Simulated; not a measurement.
# Field-gradient calculation of Si₁₇AsO₃₆ (part 1 of 3)

The run: field-gradient calculation of Si₁₇AsO₃₆ (defect cell, 54 atoms in the cell). Method and program: DFT, PBEsol, plane waves, PAW, spin-polarised.

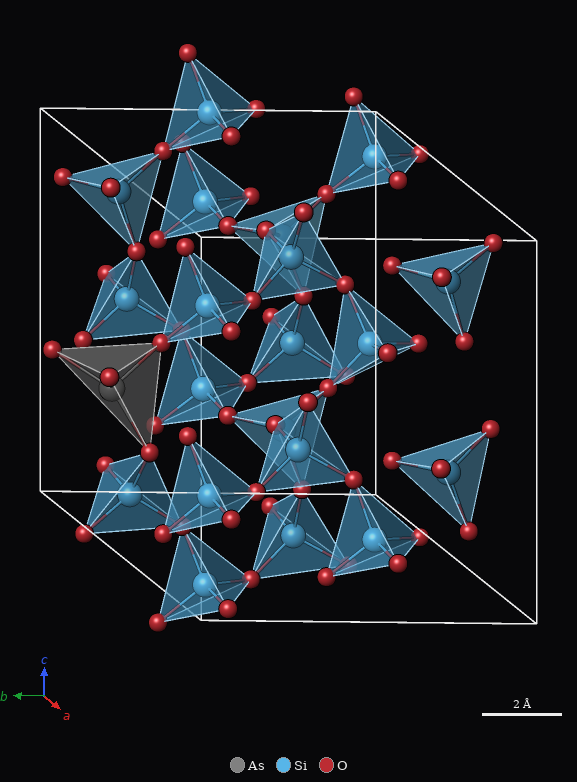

Figure 1. The input geometry (polyhedral view of the cell of the calculation, seen at an oblique angle; polyhedra are completed across the faces of the cell).

Input
```yaml
crystal:
  lattice:
    - [7.37454, 4.2576926541, 0.0]
    - [-7.37454, 4.2576926541, 0.0]
    - [0.0, 0.0, 10.8168]
  atoms:
    - { symbol: As, position: [0.1771130355, 0.8718558456, 0.3294943043], spin: 1.0 }
    - { symbol: Si, position: [0.1506811339, 0.8395253232, 0.8340630969] }
    - { symbol: Si, position: [0.4886983362, 0.5094728711, 0.3306872504] }
    - { symbol: Si, position: [0.4877894232, 0.5136366286, 0.8336115267] }
    - { symbol: Si, position: [0.8165117153, 0.1757595062, 0.3316322619] }
    - { symbol: Si, position: [0.8225902083, 0.1791110627, 0.8319335341] }
    - { symbol: Si, position: [0.153437506, 0.3055815723, 0.1667951169] }
    - { symbol: Si, position: [0.1622926295, 0.3304221828, 0.6724857549] }
    - { symbol: Si, position: [0.4937241944, 0.9701296223, 0.158556956] }
    - { symbol: Si, position: [0.4846800057, 0.9751000217, 0.665637028] }
    - { symbol: Si, position: [0.8266886275, 0.6426048967, 0.166483643] }
    - { symbol: Si, position: [0.8174457806, 0.6413751372, 0.6658952737] }
    - { symbol: Si, position: [0.3530289348, 0.1729387364, 0.000244983] }
    - { symbol: Si, position: [0.3528962902, 0.1870865693, 0.5122663012] }
    - { symbol: Si, position: [0.7092983234, 0.8490472971, -0.0035266461] }
    - { symbol: Si, position: [0.6844958061, 0.842825664, 0.4992863994] }
    - { symbol: Si, position: [0.0223867141, 0.5065770902, 0.0007547568] }
    - { symbol: Si, position: [0.0216821733, 0.5124413318, 0.4962493189] }
    - { symbol: O, position: [0.1762005592, 0.0489963841, 0.428522118] }
    - { symbol: O, position: [0.2194356267, 0.0383008197, 0.893542957] }
    - { symbol: O, position: [0.5602343362, 0.7094992566, 0.3884777394] }
    - { symbol: O, position: [0.5765854962, 0.7165199975, 0.8894203273] }
    - { symbol: O, position: [0.8932235025, 0.3793938843, 0.3864555827] }
    - { symbol: O, position: [0.8854812646, 0.3757088819, 0.8931551967] }
    - { symbol: O, position: [0.2891179024, 0.8126521696, 0.2002158397] }
    - { symbol: O, position: [0.2839020817, 0.8495924045, 0.7230610421] }
    - { symbol: O, position: [0.6222245908, 0.5179698483, 0.2193791869] }
    - { symbol: O, position: [0.6156727328, 0.5106272672, 0.7221851168] }
    - { symbol: O, position: [0.9513926808, 0.1788567853, 0.2232928103] }
    - { symbol: O, position: [0.9583306433, 0.1952189982, 0.7210040711] }
    - { symbol: O, position: [0.4864792793, 0.1023843773, 0.0520203423] }
    - { symbol: O, position: [0.4783651826, 0.1022124829, 0.5548994558] }
    - { symbol: O, position: [0.8351570927, 0.7731492562, 0.0534199856] }
    - { symbol: O, position: [0.8130355321, 0.7724250436, 0.5585604623] }
    - { symbol: O, position: [0.1484033061, 0.4279026861, 0.0529401349] }
    - { symbol: O, position: [0.1523646928, 0.4419795068, 0.5536678753] }
    - { symbol: O, position: [0.2298419796, 0.1761980247, 0.1152594944] }
    - { symbol: O, position: [0.2595025308, 0.2158101042, 0.634067522] }
    - { symbol: O, position: [0.5874098935, 0.8580921573, 0.1079160869] }
    - { symbol: O, position: [0.553098103, 0.8439240223, 0.6081206989] }
    - { symbol: O, position: [0.9004733348, 0.5128547489, 0.1148663577] }
    - { symbol: O, position: [0.8921941787, 0.516175295, 0.6057899244] }
    - { symbol: O, position: [0.2871287522, 0.4368521521, 0.2749200821] }
    - { symbol: O, position: [0.2883544057, 0.4652865294, 0.7824909125] }
    - { symbol: O, position: [0.6138666418, 0.099836375, 0.2737748276] }
    - { symbol: O, position: [0.6201753088, 0.1003809633, 0.7757458057] }
    - { symbol: O, position: [0.9487257782, 0.7694672555, 0.282421854] }
    - { symbol: O, position: [0.9493332157, 0.7658586586, 0.7773846343] }
    - { symbol: O, position: [0.4845921304, 0.3741146316, 0.4386676727] }
    - { symbol: O, position: [0.4742497823, 0.3741114986, 0.9415522176] }
    - { symbol: O, position: [0.80894367, 0.0453390106, 0.4438734112] }
    - { symbol: O, position: [0.8335340425, 0.0488676584, 0.9376382976] }
    - { symbol: O, position: [0.1603456021, 0.7157804305, 0.4437549093] }
    - { symbol: O, position: [0.1500167895, 0.7056077957, 0.9413892267] }
magnetization:
  spin_polarized: true
kpoints:
  mp_grid: { grid: [3, 3, 2] }
scf:
  occupations: { method: fermi_dirac, width: 0.01 }
hamiltonian:
  xc: pbesol
  pseudopotentials: { kind: paw }
output:
  forces: true
  stress: true
  populations: true
  efg:
    quadrupole_moments_barn: { As: 0.311, O: -0.02558 }
    contact_densities: true
accuracy: high
```

Machine: 4 threads of Intel Xeon (Sapphire Rapids), 64 GiB of memory available, shared host.

Command:
```bash
dft run input.yaml --threads 4 --pin off --max-ram 10240MiB --backend cpu --events-out ev --progress --plain --runs-dir out
```

The program's output
```
Engine: dft, x86_64-unknown-linux-gnu
Pseudopotentials: kind: paw
Pseudopotential: As, paw, valence charge 15, recommended cutoff 420 eV (normal), As.paw
Pseudopotential: Si, paw, valence charge 4, recommended cutoff 420 eV (normal), Si.paw
Pseudopotential: O, paw, valence charge 6, recommended cutoff 420 eV (normal), O.paw
Functional definition: PBEsol
  exchange = pbesol_x
  correlation = pbesol_c
Crystal: 54 atoms, lattice volume = 679.263 Å³
Basis set: ecut = 420 eV, 13303 PW (Γ), exchange–correlation on 144×144×180 points (8 copies of the dense FFT grid, shifted against one another)
Bands: 204, of which v1, the nominal top of the filled ones, is band 150 counted from 1 (149 counted from 0)
Symmetry: 1 space group operations
Space group: P1 (ITA 1), of the structure as read, at distance tolerance 8.8e-5 Å
Magnetic group: BNS 1.1 (UNI 1), of the structure as read, at distance tolerance 8.8e-5 Å
k-points: 10 of 18 (time reversal used)
Non-local potential: As, projectors of the file, l = 0: 2, l = 1: 2, l = 2: 3, l = 3: 1
Non-local potential: Si, projectors of the file, l = 0: 2, l = 1: 2, l = 2: 2
Non-local potential: O, projectors of the file, l = 0: 2, l = 1: 2, l = 2: 1
PAW form: soft (Blöchl's): semilocal exchange-correlation on the pseudo side does not see the compensation charge
PAW frozen core: As, regenerated for the run's functional, and the local potential with it (the file was generated under x = pbe(κ = 0.804, μ = 0.2195149727645171), c = pbe(β = 0.06672455060314922))
PAW frozen core: Si, regenerated for the run's functional, and the local potential with it (the file was generated under x = pbe(κ = 0.804, μ = 0.2195149727645171), c = pbe(β = 0.06672455060314922))
PAW frozen core: O, regenerated for the run's functional, and the local potential with it (the file was generated under x = pbe(κ = 0.804, μ = 0.2195149727645171), c = pbe(β = 0.06672455060314922))
PAW one-centre angular grid: As, 590 points (default); XC on 64 Gauss nodes
PAW one-centre angular grid: Si, 110 points (default); XC on 64 Gauss nodes
PAW one-centre angular grid: O, 110 points (default); XC on 64 Gauss nodes
Initial density: superposition of atomic densities (chi_scale 0.1, normalization cell, long waves kept (reshape's long-wave potential 0.36 eV rms))
Starting moments: Σ|m| = 1 μB on 1 of 54 sites
Initial wavefunctions: pseudopotential atomic-orbital guess
Functional: x = pbesol(κ = 0.804, μ = 0.12345679012345678), c = pbesol(β = 0.046)
SCF iter   1: F=—  HF=-35647.703832 eV  |F-HF|=—  |Δ(HF+E_count)|=         —  Δρ=6.07e-2 (↑5.90e-2 ↓6.07e-2)  dr2=8.31e1  dr2_m=1.54e0  M=0.999 μB ∫|m|=1.027 μB  β_m=0.30  ethr=3.10e-3  ⟨swp⟩=5.7  Hψ=17452  notcnv=0  defer=399
preconditioner: auto → Resta (q_TF=auto, 2.380 Å⁻¹)  ε∞=2.9  [insulator: Δε(μ)=0.140 eV  Ē_g=17.461 eV  σ=0.010 eV  W_gap=1.00  n_scr=158 (ndim 8)  ℏωp=24.2 eV  f_vac=0.007  D(μ)=0.08/eV (n_scr^D=0)  ε∞_Penn≈2.9]
spin=Collinear: Resta preconditioning applied to the charge; magnetization (m = ρ↑ − ρ↓) channel mixes plain (no charge-response kernel on spin).
SCF iter   2: F=—  HF=-35628.085786 eV  |F-HF|=—  |Δ(HF+E_count)|=    1.96e1  Δρ=3.15e-2 (↑2.89e-2 ↓3.15e-2)  dr2=1.91e1  dr2_m=7.73e-1  M=1.000 μB ∫|m|=1.031 μB  β_m=0.30  ethr=3.10e-3  ⟨swp⟩=3.0  Hψ=7637  notcnv=0  defer=980
SCF iter   3: F=—  HF=-35623.793851 eV  |F-HF|=—  |Δ(HF+E_count)|=    4.29e0  Δρ=1.83e-2 (↑1.59e-2 ↓1.83e-2)  dr2=2.79e0  dr2_m=3.88e-1  M=1.000 μB ∫|m|=1.039 μB  β_m=0.30  ethr=3.10e-3  ⟨swp⟩=3.0  Hψ=6264  notcnv=0  defer=980
SCF iter   4: F=—  HF=-35623.543512 eV  |F-HF|=—  |Δ(HF+E_count)|=   2.50e-1  Δρ=5.89e-3 (↑5.89e-3 ↓5.86e-3)  dr2=7.31e-2  dr2_m=1.99e-1  M=1.000 μB ∫|m|=1.055 μB  β_m=0.30  ethr=9.34e-4  ⟨swp⟩=4.0  Hψ=6348  notcnv=0  defer=974
SCF iter   5: F=—  HF=-35623.591296 eV  |F-HF|=—  |Δ(HF+E_count)|=   4.78e-2  Δρ=4.28e-3 (↑4.28e-3 ↓4.16e-3)  dr2=3.13e-2  dr2_m=1.01e-1  M=1.000 μB ∫|m|=1.057 μB  β_m=0.30  ethr=2.44e-5  ⟨swp⟩=2.4  Hψ=6670  notcnv=0  defer=975
SCF iter   6: F=—  HF=-35623.638611 eV  |F-HF|=—  |Δ(HF+E_count)|=   4.73e-2  Δρ=2.96e-3 (↑2.96e-3 ↓2.89e-3)  dr2=2.78e-3  dr2_m=5.25e-2  M=1.000 μB ∫|m|=1.064 μB  β_m=0.30  ethr=1.05e-5  ⟨swp⟩=3.1  Hψ=6328  notcnv=0  defer=975
Mixer restart at iter 6: flushing history
spin-set hold released at iteration 6 (site moments contracting): the magnetisation degrees of freedom join the quasi-Newton model from the next iteration; the mixer history was flushed
SCF iter   7: F=—  HF=-35623.646475 eV  |F-HF|=—  |Δ(HF+E_count)|=   7.86e-3  Δρ=2.13e-3 (↑2.13e-3 ↓2.07e-3)  dr2=1.59e-3  dr2_m=2.71e-2  M=1.000 μB ∫|m|=1.070 μB  β_m=0.65  ethr=9.29e-7  ⟨swp⟩=2.0  Hψ=6210  notcnv=0  defer=975
SCF iter   8: F=—  HF=-35623.657488 eV  |F-HF|=—  |Δ(HF+E_count)|=   1.10e-2  Δρ=1.68e-4 (↑1.47e-4 ↓1.68e-4)  dr2=1.91e-4  dr2_m=1.12e-4  M=1.000 μB ∫|m|=1.090 μB  β_m=0.64  ethr=5.31e-7  ⟨swp⟩=3.0  Hψ=6895  notcnv=0  defer=975
SCF iter   9: F=—  HF=-35623.657630 eV  |F-HF|=—  |Δ(HF+E_count)|=   1.42e-4  Δρ=8.63e-5 (↑8.63e-5 ↓8.14e-5)  dr2=5.63e-5  dr2_m=3.36e-5  M=1.000 μB ∫|m|=1.092 μB  β_m=0.78  ethr=6.39e-8  ⟨swp⟩=2.0  Hψ=6227  notcnv=0  defer=975
SCF iter  10: F=—  HF=-35623.656423 eV  |F-HF|=—  |Δ(HF+E_count)|=   1.21e-3  Δρ=5.27e-5 (↑4.19e-5 ↓5.27e-5)  dr2=3.86e-5  dr2_m=3.92e-6  M=1.000 μB ∫|m|=1.094 μB  β_m=0.70  ethr=1.88e-8  ⟨swp⟩=2.0  Hψ=6619  notcnv=0  defer=975
SCF iter  11: F=—  HF=-35623.656434 eV  |F-HF|=—  |Δ(HF+E_count)|=   1.09e-5  Δρ=1.41e-5 (↑1.02e-5 ↓1.41e-5)  dr2=3.38e-6  dr2_m=2.46e-7  M=1.000 μB ∫|m|=1.094 μB  β_m=0.67  ethr=1.29e-8  ⟨swp⟩=2.0  Hψ=6095  notcnv=0  defer=975
SCF iter  12: F=—  HF=-35623.656437 eV  |F-HF|=—  |Δ(HF+E_count)|=   2.75e-6  Δρ=4.58e-6 (↑4.58e-6 ↓4.49e-6)  dr2=5.41e-7  dr2_m=1.09e-8  M=1.000 μB ∫|m|=1.094 μB  β_m=0.62  ethr=1.13e-9  ⟨swp⟩=2.0  Hψ=6095  notcnv=0  defer=975
SCF iter  13: F=—  HF=-35623.656437 eV  |F-HF|=—  |Δ(HF+E_count)|=   3.33e-7  Δρ=1.73e-6 (↑1.73e-6 ↓1.70e-6)  dr2=6.59e-8  dr2_m=9.08e-9  M=1.000 μB ∫|m|=1.094 μB  β_m=0.80  ethr=3.34e-11  ⟨swp⟩=14.2  Hψ=25458  notcnv=0
iter 14 met the thresholds in force, and the SCF goes on for the forces or the stress (scf.convergence.dr2_threshold)
SCF iter  14: F=-35623.656438 eV  HF=-35623.656438 eV  |F-HF|=7.39e-9  |Δ(HF+E_count)|=   1.75e-7  Δρ=8.04e-7 (↑8.04e-7 ↓7.10e-7)  dr2=1.23e-8  dr2_m=6.73e-10  M=1.000 μB ∫|m|=1.094 μB  β_m=0.76  ethr=2.20e-11  ⟨swp⟩=3.5  Hψ=10676  notcnv=0
SCF iter  15: F=—  HF=-35623.656438 eV  |F-HF|=—  |Δ(HF+E_count)|=   1.33e-8  Δρ=3.28e-7 (↑2.24e-7 ↓3.28e-7)  dr2=1.45e-9  dr2_m=1.21e-10  M=1.000 μB ∫|m|=1.094 μB  β_m=0.72  ethr=4.12e-12  ⟨swp⟩=2.0  Hψ=6087  notcnv=0
SCF iter  16: F=-35623.656438 eV  HF=-35623.656438 eV  |F-HF|=3.64e-11  |Δ(HF+E_count)|=  8.80e-10  Δρ=8.90e-8 (↑8.90e-8 ↓5.51e-8)  dr2=9.02e-11  dr2_m=1.31e-11  M=1.000 μB ∫|m|=1.094 μB  ethr=1.00e-12  ⟨swp⟩=4.5  Hψ=12712  notcnv=0
SCF 1 converged in 16 iterations: F = -35623.656438 eV  dr2 = 9.02e-11
  greatest PAW one-centre occupation: 1.000 electrons in one spin orbital (limit 2), on the As atom at site 0 (counted from 0), in its partial waves of l = 2
```

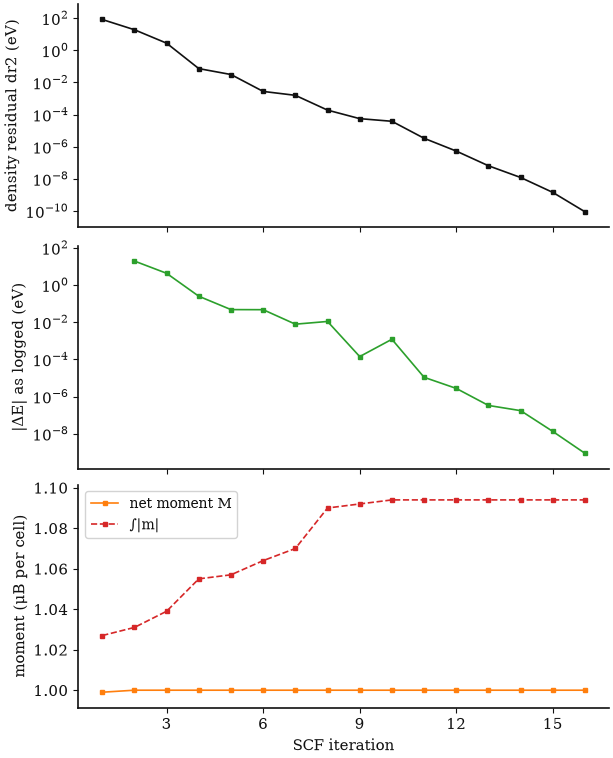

Figure 2. Convergence of the self-consistent field: density residual dr2, size of the energy change and magnetic moment against the SCF iteration. The residual falls at every step. The net moment stays at 1.0 μB per cell.

```
SCF converged after 16 iterations
Magnetization: 1.0000 μB (150.0000 up, 149.0000 down)
Absolute magnetization: 1.0774 μB (∫|ρ↑−ρ↓|, with the PAW one-centre terms)
Spin contamination: 0.0020 ħ² per cell (⟨S²⟩ above its minimum at these occupations)
Per-site moments (μB) at R_I (Å): [(0.10515625795179653, 0.7269911873755367), (2.5515761796991597e-5, 0.669062124329903), (-3.4801060900040008e-6, 0.6683889252443059), (2.3619397142204594e-6, 0.6669941747926609), (4.367454160013258e-6, 0.6702314279900263), (9.688707768270359e-6, 0.6691433356484947), (3.285632761114441e-5, 0.6703438370536987), (9.397196502575338e-5, 0.6674162525885132), (-0.0001635176541753467, 0.6661324015754885), (-1.7882189141688313e-5, 0.6681838137746742), (0.0007766186594107351, 0.6678736187276499), (2.3770399783095464e-5, 0.6698024708884648), (1.9040523569786336e-5, 0.6695818554154483), (0.00025973702314088353, 0.668024163359537), (0.0002168235202000161, 0.6672105980384911), (-6.735483053071517e-8, 0.6682906570869115), (-1.5017145600316003e-6, 0.6681972197698813), (0.0024752423235922085, 0.671661833718029), (0.20735715671905522, 0.6775440153619712), (8.226250468007454e-5, 0.669062124329903), (9.42052952775835e-5, 0.6683889252443059), (-9.655195657655721e-6, 0.6669941747926609), (0.0003093086114388369, 0.671661833718029), (4.2220960749257276e-5, 0.6691433356484947), (0.22210454784949124, 0.6778701688601007), (5.983331197502982e-5, 0.6681838137746742), (0.003617012201683405, 0.6698912305634848), (0.00019148398861373032, 0.6714358872578068), (0.00022316263487177752, 0.6704157048863673), (6.001604196469811e-5, 0.6674162525885132), (-0.0003001484334367145, 0.6713370840311227), (-0.0005319968936263249, 0.6713372341613465), (0.0003659224265812231, 0.6700324183413919), (0.00018853128570502707, 0.6682906570869115), (0.0008248390938246256, 0.6699617539892001), (0.001648367732423472, 0.6704466895906757), (0.002212774358758225, 0.6733634817297344), (0.013023623880488885, 0.6674736885036874), (0.007047532468275439, 0.6661324015754885), (2.6239990187649733e-5, 0.6683253774492752), (-7.692394966715081e-5, 0.6678736187276499), (0.0014004313933538917, 0.6706216845432496), (0.0003168393787313339, 0.6690930788666842), (0.0009016712153348968, 0.6720433803235575), (0.0006896530109603334, 0.6742475439664052), (-5.479668663592683e-6, 0.6694996597096968), (0.03858126806118154, 0.6774334873166357), (7.708410797907433e-5, 0.6694114580261461), (-0.00031252711618506124, 0.670462696962789), (0.0001063232003844744, 0.6695818554154483), (0.0006400788177672374, 0.6687896295241244), (0.00031754342623364955, 0.6676091763483091), (0.032967270646317326, 0.6740626460211709), (0.001137391405125705, 0.6681972197698813)]
Free energy (F): -35623.656438 eV
Harris-Foulkes:  -35623.656438 eV  (|F-HF|=3.64e-11)
Internal energy: -35623.656438 eV  (E = F + TS)
E sigma→0 (E₀):  -35623.656438 eV
Fermi energy:    5.358695 eV
--- Per-component energies (eV) ---
  E_band       = -1498.949683
  E_kinetic    = 7257.782782
  E_local      = -19782.285589  (includes V_loc(G=0)·N_el)
  E_nonlocal   = 1487.771323
  E_hartree    = 7472.357669
  E_xc         = -3647.356379
  E_vxc        = -4262.754625  (∫ρ·V_xc dr)
  E_paw        = -15798.841786  (= ΣΔE_a)
  E_vpaw       = -1144.271202  (= ΣTr[D̂ρ^β])
  E_aug_tail   = 0.092446  (compensation charges beyond the density's cutoff)
  E_ewald      = -12615.950228
  E_core_change = 2.773325  (= ΣΔE_core)
  E_smearing   = -0.000000  (= −TS)
  E_closure    = -0.000000  (closes the sum)
  Σ components = -35623.656438   (vs F -35623.656438, Δ=0.00e0)
```

The run behind this (54 atoms in its input) took 1.9 min of wall time on 4 threads of Intel Xeon Platinum 8488C (Sapphire Rapids). The machine was shared, and the program was a development build.
